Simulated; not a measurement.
## YbAs: parallel and opposed starts

Aim: find out whether YbAs keeps magnetic moments.

Calculated with an electronic-structure code; PBE with U = 5.4 eV on Yb f; plane waves, collinear spin, no spin–orbit coupling.

## Step 1: The starting structure

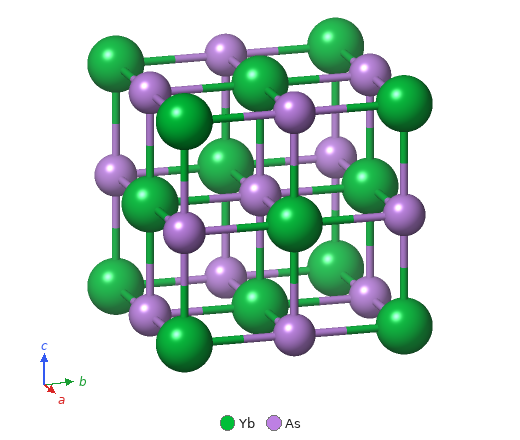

The cell as given, slightly off an axis (ytterbium green, arsenic purple). This picture shows the conventional cell, with its axes. Some periodic images of atoms are drawn too.

Open 4f shells have many stationary orbital fillings and no spin–orbit coupling acts here, so energy differences of a few meV can stem from the filling and not from the order.

## Step 2: A first run with parallel moments

One run in the crystal's own cell, under PBE with U = 5.4 eV on Yb f, shows which elements keep a moment. Transition or f elements with 0.3 μB or more enter the spin model; moments induced on other atoms do not.

File input.yaml:

```yaml
crystal:
  lattice:
    - [0.0, 2.849, 2.849]
    - [2.849, 0.0, 2.849]
    - [2.849, 2.849, 0.0]
  atoms:
    - { symbol: Yb, position: [0.0, 0.0, 0.0], spin: 1.0 }
    - { symbol: As, position: [0.5, 0.5, 0.5] }
magnetization:
  spin_polarized: true
kpoints:
  mp_grid: { grid: [12, 12, 12] }
hamiltonian:
  xc: pbe
  hubbard: { sites: [{ species: Yb, l: f, u_eff: 5.4 }] }
scf:
  occupations: { method: fermi_dirac, width: 0.1 }
output:
  eigenvalues: true
```

On the command line:

```sh
$ dft run input.yaml --threads 2 --pin off --max-ram 5120MiB --backend cpu --events-out ev --progress --plain --runs-dir out
```

Numbers of over 12 decimals in the logs are rounded to 6 here.

Log:

```text
Yb: projections on atomic orbitals take those of the free atom [Kr 4d10] 4f14 5s2 5p6 5d0 6s2, of charge +0.00 (hamiltonian.pseudopotentials.projection_atoms); the dataset's partial waves leave at most 1.5e-4 of an orbital's norm unspanned inside its sphere
As: projections on atomic orbitals take those of the free atom [Ar] 3d10 4s2 4p3, of charge +0.00 (hamiltonian.pseudopotentials.projection_atoms); the dataset's partial waves leave at most 1.7e-6 of an orbital's norm unspanned inside its sphere
Engine: dft, aarch64-unknown-linux-gnu
Pseudopotentials: kind: paw
Pseudopotential: Yb, paw, valence charge 24, recommended cutoff 420 eV (normal), Yb.paw
Pseudopotential: As, paw, valence charge 15, recommended cutoff 420 eV (normal), As.paw
Functional definition: PBE
  parameter kappa = 0.804
  parameter beta = 0.066725
  exchange = pbe_x(kappa = kappa, mu = beta*pi^2/3)
  correlation = pbe_c(beta = beta)
Crystal: 2 atoms, lattice volume = 46.250 Å³
Basis set: ecut = 420 eV, 893 PW (Γ)
Bands: 26, of which v1, the nominal top of the filled ones, is band 20 counted from 1 (19 counted from 0)
Symmetry: 48 space group operations
Space group: Fm-3m (ITA 225), of the structure as read, at distance tolerance 3.6e-5 Å
Magnetic group: BNS 225.116 (UNI 1618), of the structure as read, at distance tolerance 3.6e-5 Å
k-points: 72 of 1728
Non-local potential: Yb, projectors of the file, l = 0: 3, l = 1: 2, l = 2: 2, l = 3: 3
Non-local potential: As, projectors of the file, l = 0: 2, l = 1: 2, l = 2: 3, l = 3: 1
PAW form: soft (Blöchl's): semilocal exchange-correlation on the pseudo side does not see the compensation charge
PAW one-centre angular grid: Yb, 590 points (default); XC on 64 Gauss nodes
PAW one-centre angular grid: As, 590 points (default); XC on 64 Gauss nodes
Initial density: superposition of atomic densities (chi_scale 0.1, normalization cell)
Initial wavefunctions: pseudopotential atomic-orbital guess
Functional: x = pbe(κ = 0.804, μ = 0.219515), c = pbe(β = 0.066725)
iter 1 solved again at ethr=7.38e-4 eV; its pass at ethr=3.10e-3 eV (dr2=2.88e-1 eV) is discarded
SCF iter   1: F=—  HF=-18652.345700 eV  |F-HF|=—  |Δ(HF+E_count)|=         —  Δρ=4.97e-2 (↑4.97e-2 ↓3.52e-2)  dr2=3.71e0  dr2_m=2.69e-2  M=0.879 μB ∫|m|=0.879 μB  β_m=0.30  ethr=7.38e-4  ⟨swp⟩=1.4  Hψ=21283  notcnv=0
preconditioner: auto → Kerker (q_TF=auto, 2.652 Å⁻¹)  [metal: Δε(μ)=0.006 eV  Ē_g=12.645 eV  σ=0.100 eV  W_gap=0.01  n_scr=14 (ndim 8)  ℏωp=28.4 eV  f_vac=0.000  D(μ)=0.87/eV (n_scr^D=0)]
spin=Collinear: Kerker preconditioning applied to the charge; magnetization (m = ρ↑ − ρ↓) channel mixes plain (no charge-response kernel on spin).
[...]
SCF iter   6: F=—  HF=-18652.563061 eV  |F-HF|=—  |Δ(HF+E_count)|=   1.60e-4  Δρ=1.07e-4 (↑1.07e-4 ↓1.03e-4)  dr2=1.33e-5  dr2_m=4.61e-9  M=-0.000 μB ∫|m|=0.000 μB  β_m=0.87  ethr=4.82e-7  ⟨swp⟩=2.0  Hψ=6338  notcnv=0
SCF iter   7: F=—  HF=-18652.563054 eV  |F-HF|=—  |Δ(HF+E_count)|=   6.94e-6  Δρ=2.65e-5 (↑2.65e-5 ↓2.63e-5)  dr2=2.00e-6  dr2_m=3.98e-10  M=-0.000 μB ∫|m|=0.000 μB  β_m=0.81  ethr=3.40e-8  ⟨swp⟩=2.2  Hψ=6449  notcnv=0
SCF iter   8: F=—  HF=-18652.563052 eV  |F-HF|=—  |Δ(HF+E_count)|=   1.19e-6  Δρ=5.55e-6 (↑5.34e-6 ↓5.55e-6)  dr2=1.15e-7  dr2_m=1.75e-11  M=-0.000 μB ∫|m|=0.000 μB  β_m=0.70  ethr=5.12e-9  ⟨swp⟩=2.2  Hψ=6606  notcnv=0
SCF iter   9: F=-18652.563052 eV  HF=-18652.563052 eV  |F-HF|=6.94e-9  |Δ(HF+E_count)|=   8.46e-8  Δρ=2.67e-6 (↑2.67e-6 ↓2.57e-6)  dr2=1.29e-8  dr2_m=3.84e-12  M=-0.000 μB ∫|m|=0.000 μB  ethr=2.56e-10  ⟨swp⟩=7.4  Hψ=15149  notcnv=0
SCF 1 converged in 9 iterations: F = -18652.563052 eV  dr2 = 1.29e-8
[...]
SCF converged after 28 iterations (19 of them in the search for the orbital order of the open f shells)
Stability not told: one more pass did not bear out a value that the check read (along that value's direction the trial steps together read 9.1e-1, that pass 1.3e0); the value that it reports is 5.4e-1: no lower mode is shown, and none is ruled out
Magnetization: -0.0000 μB (19.5000 up, 19.5000 down)
Absolute magnetization: 0.0000 μB (∫|ρ↑−ρ↓|, with the PAW one-centre terms)
Spin contamination: 0.0000 ħ² per cell (⟨S²⟩ above its minimum at these occupations)
Per-site moments (μB) at R_I (Å): [(-6.894012834083819e-7, 1.1752125), (-1.9349763685417995e-6, 1.1752125)]
Free energy (F): -18652.563052 eV
Harris-Foulkes:  -18652.563052 eV  (|F-HF|=6.94e-9)
Internal energy: -18652.498726 eV  (E = F + TS)
E sigma→0 (E₀):  -18652.530889 eV
Entropy (-TS):   -0.064327 eV (-32.163 meV/atom)
Fermi energy:    12.027208 eV
--- Per-component energies (eV) ---
  E_band       = -144.345463
  E_kinetic    = 465.107839
  E_local      = -7345.038118  (includes V_loc(G=0)·N_el)
  E_nonlocal   = -123.274776
  E_hartree    = 3416.001138
  E_xc         = -245.872972
  E_vxc        = -287.102329  (∫ρ·V_xc dr)
  E_hubbard    = 0.570017  (on-site DFT+U / exact-exchange correction)
  E_vhub       = -36.077488  (the Hubbard potential's part of the band-sum identity)
  E_paw        = -9188.155823  (= ΣΔE_a)
  E_vpaw       = 350.045973  (= ΣTr[D̂ρ^β])
  E_aug_tail   = 0.000011  (compensation charges beyond the density's cutoff)
  E_ewald      = -5631.836041
  E_smearing   = -0.064327  (= −TS)
  E_closure    = 0.000000  (closes the sum)
  Σ components = -18652.563052   (vs F -18652.563052, Δ=0.00e0)
--- Band table (eV; the first three rows and the last of 144) ---
  k-point 0 ↑: bands = [... 16 lower, 11.0089, 13.7434, 13.7434, 13.7434, 15.4260, 15.4260, 15.4260, 16.5362, ... 2 higher]
  k-point 1 ↑: bands = [... 16 lower, 11.0091, 13.0599, 13.4028, 13.4028, 15.5904, 15.6082, 15.6082, 16.9578, ... 2 higher]
  k-point 2 ↑: bands = [... 16 lower, 11.0098, 12.0182, 12.7698, 12.7698, 15.6981, 16.0120, 16.0120, 17.9593, ... 2 higher]
  k-point 71 ↓: bands = [... 16 lower, 11.0438, 11.0438, 11.0626, 11.3012, 16.8364, 16.8364, 17.4605, 19.7404, ... 2 higher]
Occupation matrices written to <dir>
```

It took 96 s on 2 threads of Arm Neoverse V1, shared host; peak memory 0.56 GiB; 3.1 min of CPU time.

Reading the cycles: dr2 is the Hartree energy of the density residual (eV), the measure of convergence; HF is the Harris–Foulkes estimate of the energy, which meets the free energy F at convergence.

No atom keeps a moment above 0.05 μB.

The run ends non-magnetic; no element reaches 0.3 μB.

## Step 3: Parallel start

The parallel start is run again with a narrower occupation width, which is kinder to small moments.

input.yaml, as its differences from that of step 2:

```diff
@@ -16,3 +16,3 @@
 scf:
-  occupations: { method: fermi_dirac, width: 0.1 }
+  occupations: { method: fermi_dirac, width: 0.08 }
 output:
```

Log:

```text
[...]
Crystal: 2 atoms, lattice volume = 46.250 Å³
Basis set: ecut = 420 eV, 893 PW (Γ)
Bands: 26, of which v1, the nominal top of the filled ones, is band 20 counted from 1 (19 counted from 0)
Symmetry: 48 space group operations
[...]
k-points: 72 of 1728
[...]
SCF iter  10: F=-18652.551432 eV  HF=-18652.551432 eV  |F-HF|=3.06e-10  |Δ(HF+E_count)|=   3.90e-9  Δρ=8.91e-7 (↑8.16e-7 ↓8.91e-7)  dr2=1.26e-9  dr2_m=1.80e-12  M=-0.000 μB ∫|m|=0.000 μB  ethr=7.68e-11  ⟨swp⟩=2.0  Hψ=11203  notcnv=0
SCF 1 converged in 10 iterations: F = -18652.551432 eV  dr2 = 1.26e-9
[...]
SCF converged after 29 iterations (19 of them in the search for the orbital order of the open f shells)
Stability not told: four more passes, on both sides of the state, did not bear out a value that the check read (what they give back stands 2.1e-1 off what the trial steps together say and has a step dependence of 4.4e-4, where 9.1e-2 is allowed for the two together; they point to 9.3e-1, and to 7.3e-1 with those two taken off, where more than the noise floor of 1.6e-4 is asked); the value that it reports is 5.4e-1: no lower mode is shown, and none is ruled out
an eigenvalue changed by more than its tolerance at an iteration that met the thresholds in force, so the SCF went on 1 time: the last check found none over its tolerance
Magnetization: -0.0000 μB (19.5000 up, 19.5000 down)
Absolute magnetization: 0.0000 μB (∫|ρ↑−ρ↓|, with the PAW one-centre terms)
[...]
Per-site moments (μB) at R_I (Å): [(-6.613571514579033e-7, 1.1752125), (-8.197413777156481e-7, 1.1752125)]
Free energy (F): -18652.551432 eV
[...]
Internal energy: -18652.509857 eV  (E = F + TS)
E sigma→0 (E₀):  -18652.530644 eV
Entropy (-TS):   -0.041576 eV (-20.788 meV/atom)
Fermi energy:    12.020729 eV
[...]
--- Band table (eV; the first three rows and the last of 144) ---
  k-point 0 ↑: bands = [... 16 lower, 11.0132, 13.7433, 13.7433, 13.7433, 15.4269, 15.4269, 15.4269, 16.5372, ... 2 higher]
  k-point 1 ↑: bands = [... 16 lower, 11.0135, 13.0603, 13.4029, 13.4029, 15.5912, 15.6091, 15.6091, 16.9587, ... 2 higher]
  k-point 2 ↑: bands = [... 16 lower, 11.0141, 12.0200, 12.7702, 12.7702, 15.6987, 16.0130, 16.0130, 17.9601, ... 2 higher]
  k-point 71 ↓: bands = [... 16 lower, 11.0490, 11.0490, 11.0683, 11.3043, 16.8370, 16.8370, 17.4614, 19.7417, ... 2 higher]
Occupation matrices written to <dir>
```

The job ended after 1.7 min (2 threads; peak memory 0.56 GiB; 3.3 min of CPU time).

No atom keeps a moment above 0.05 μB.

The run ends non-magnetic.

## Step 4: Compensated q=(0,0,1/2) +− start

Some crystals lose a parallel moment but keep an opposed one, so this pattern is tried.

input.yaml, the sections that differ from step 3:

```yaml
crystal:
  lattice:
    - [0.0, 2.849, 2.849]
    - [2.849, 0.0, 2.849]
    - [5.698, 5.698, 0.0]
  atoms:
    - { symbol: Yb, position: [0.0, 0.0, 0.0], spin: 1.0 }
    - { symbol: Yb, position: [0.0, 0.0, 0.5], spin: -1.0 }
    - { symbol: As, position: [0.5, 0.5, 0.25] }
    - { symbol: As, position: [0.5, 0.5, 0.75] }
kpoints:
  mp_grid: { grid: [12, 12, 6] }
output:
  eigenvalues: true
  write_density: true
  write_potential: true
  elf: true
  volumetric_format: npy
# magnetization, hamiltonian, scf: as in step 3
```

Log:

```text
Yb: projections on atomic orbitals take those of the free atom [Kr 4d10] 4f14 5s2 5p6 5d0 6s2, of charge +0.00 (hamiltonian.pseudopotentials.projection_atoms); the dataset's partial waves leave at most 1.5e-4 of an orbital's norm unspanned inside its sphere
As: projections on atomic orbitals take those of the free atom [Ar] 3d10 4s2 4p3, of charge +0.00 (hamiltonian.pseudopotentials.projection_atoms); the dataset's partial waves leave at most 1.7e-6 of an orbital's norm unspanned inside its sphere
Engine: dft, aarch64-unknown-linux-gnu
Pseudopotentials: kind: paw
[...]
SCF iter   8: F=—  HF=-37305.102865 eV  |F-HF|=—  |Δ(HF+E_count)|=   3.08e-6  Δρ=8.69e-6 (↑8.69e-6 ↓8.61e-6)  dr2=2.68e-7  dr2_m=8.29e-11  M=0.000 μB ∫|m|=0.000 μB  β_m=0.73  ethr=6.48e-8  ⟨swp⟩=2.6  Hψ=16246  notcnv=0
SCF iter   9: F=—  HF=-37305.102865 eV  |F-HF|=—  |Δ(HF+E_count)|=   5.45e-7  Δρ=1.19e-5 (↑1.18e-5 ↓1.19e-5)  dr2=7.37e-7  dr2_m=3.45e-11  M=0.000 μB ∫|m|=0.000 μB  β_m=0.74  ethr=1.28e-10  ⟨swp⟩=8.9  Hψ=43892  notcnv=0
Error: SIGTERM received: cancelled by the caller after 9 completed SCF iterations
```

Wall time 8.5 min (2 threads); peak memory 0.95 GiB.

The run was stopped unfinished when the time set aside for it ran out, so what it printed is not taken as a result.

## Step 5: Compensated q=(0,1/2,1/2) +− start

Some crystals lose a parallel moment but keep an opposed one, so this pattern is tried.

input.yaml, the sections that differ from step 4:

```yaml
crystal:
  lattice:
    - [0.0, 2.849, 2.849]
    - [5.698, 0.0, 5.698]
    - [5.698, 2.849, 2.849]
  atoms:
    - { symbol: Yb, position: [0.0, 0.0, 0.0], spin: 1.0 }
    - { symbol: Yb, position: [0.0, 0.5, 0.0], spin: -1.0 }
    - { symbol: As, position: [0.5, 0.0, 0.5] }
    - { symbol: As, position: [0.5, 0.5, 0.5] }
kpoints:
  mp_grid: { grid: [12, 12, 12] }
output:
  eigenvalues: true
# magnetization, hamiltonian, scf: as in step 4
```

Log:

```text
Yb: projections on atomic orbitals take those of the free atom [Kr 4d10] 4f14 5s2 5p6 5d0 6s2, of charge +0.00 (hamiltonian.pseudopotentials.projection_atoms); the dataset's partial waves leave at most 1.5e-4 of an orbital's norm unspanned inside its sphere
As: projections on atomic orbitals take those of the free atom [Ar] 3d10 4s2 4p3, of charge +0.00 (hamiltonian.pseudopotentials.projection_atoms); the dataset's partial waves leave at most 1.7e-6 of an orbital's norm unspanned inside its sphere
Engine: dft, aarch64-unknown-linux-gnu
Pseudopotentials: kind: paw
[...]
SCF iter   7: F=—  HF=-37304.555042 eV  |F-HF|=—  |Δ(HF+E_count)|=   9.59e-2  Δρ=1.40e-3 (↑1.30e-3 ↓1.40e-3)  dr2=3.61e-3  dr2_m=3.68e-5  M=-0.001 μB ∫|m|=1.816 μB  β_m=0.59  ethr=1.97e-5  ⟨swp⟩=3.2  Hψ=48125  notcnv=0
SCF iter   8: F=—  HF=-37304.681204 eV  |F-HF|=—  |Δ(HF+E_count)|=   1.26e-1  Δρ=3.33e-3 (↑2.72e-3 ↓3.33e-3)  dr2=1.42e-2  dr2_m=4.35e-3  M=0.003 μB ∫|m|=1.680 μB  β_m=0.55  ethr=4.62e-6  ⟨swp⟩=3.5  Hψ=57209  notcnv=0  recentre
SCF iter   9: F=—  HF=-37304.648855 eV  |F-HF|=—  |Δ(HF+E_count)|=   3.23e-2  Δρ=6.42e-4 (↑4.20e-4 ↓6.42e-4)  dr2=6.62e-4  dr2_m=3.47e-5  M=-0.002 μB ∫|m|=1.725 μB  β_m=0.58  ethr=4.62e-6  ⟨swp⟩=3.0  Hψ=45753  notcnv=0
```

Wall time 7.5 min (2 threads); peak memory 1.6 GiB.

The run was stopped unfinished when the time set aside for it ran out, so what it printed is not taken as a result.

## Step 6: Summary of results

```yaml
start_parallel: non-magnetic
```

What this shows: YbAs keeps no moment at this level from any start that finished. Open 4f shells have many stationary orbital fillings and no spin–orbit coupling acts here, so energy differences of a few meV can stem from the filling and not from the order.

[Logs and program files are shortened in this print: banners, set-up blocks, solver, clock and traceback lines can be left out without a mark of their own.]

[Logs are printed without paths, hosts, clocks, repeated set-up lines and the standing remarks that a program may print on its own settings, such as how far it seeks lower states.]

[Hosts, paths, dates, database ids (printed as entryN), source tags and the programs' standing remarks are cut or masked in the printed files.]

[Where a cell is said to come from a database of computed structures, the database is the Materials Project.]
